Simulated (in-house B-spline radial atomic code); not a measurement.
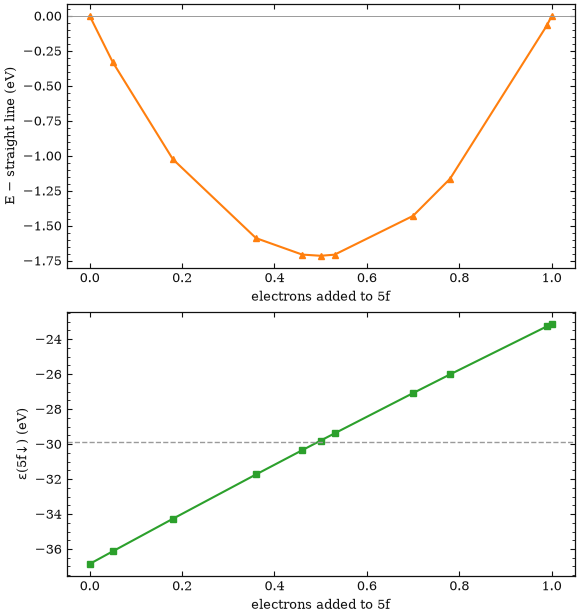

Computed with an in-house B-spline radial code: scalar-relativistic (spin-free one-electron X2C) LC-wPBE, spin-polarised, spherical fractional occupations, Fermi nucleus, basis-set limit. The occupation of the 5f shell is varied from Md³⁺ ([Rn] 5f12 (high spin)) to Md²⁺ ([Rn] 5f13 (high spin)), with spherical fractional occupations. The plot shows the total energy less the straight line between the end points, and the eigenvalue of 5f↓ (the dashed line is minus the energy to take the whole electron out).

**Is the energy convex or concave in the occupation, and by how much?**

The curve is convex (below the straight line), with the largest deviation among the points computed, −1.72 eV, at 0.5. The end points differ by 29.9 eV, the energy to take the electron out. The eigenvalue, which is the slope of the energy (Janak's theorem), moves from −36.9 eV at 0 to −23.1 eV at 1; for a straight line it would stay constant, and a parabola would sag by an eighth of this change, scaled to a whole electron, 1.71 eV. Convexity is the mark of the delocalisation error, which puts fractional charges too low; for p, d and f shells the spherical spreading of the fraction adds to it. Exact exchange at spherical fractional occupations leaves self-interaction in partly filled shells, which adds to the curvature.

Time and hardware: 11 timed runs behind this took 3.7 to 4.1 s of wall time each (median 3.8 s), on one thread (processor not recorded).
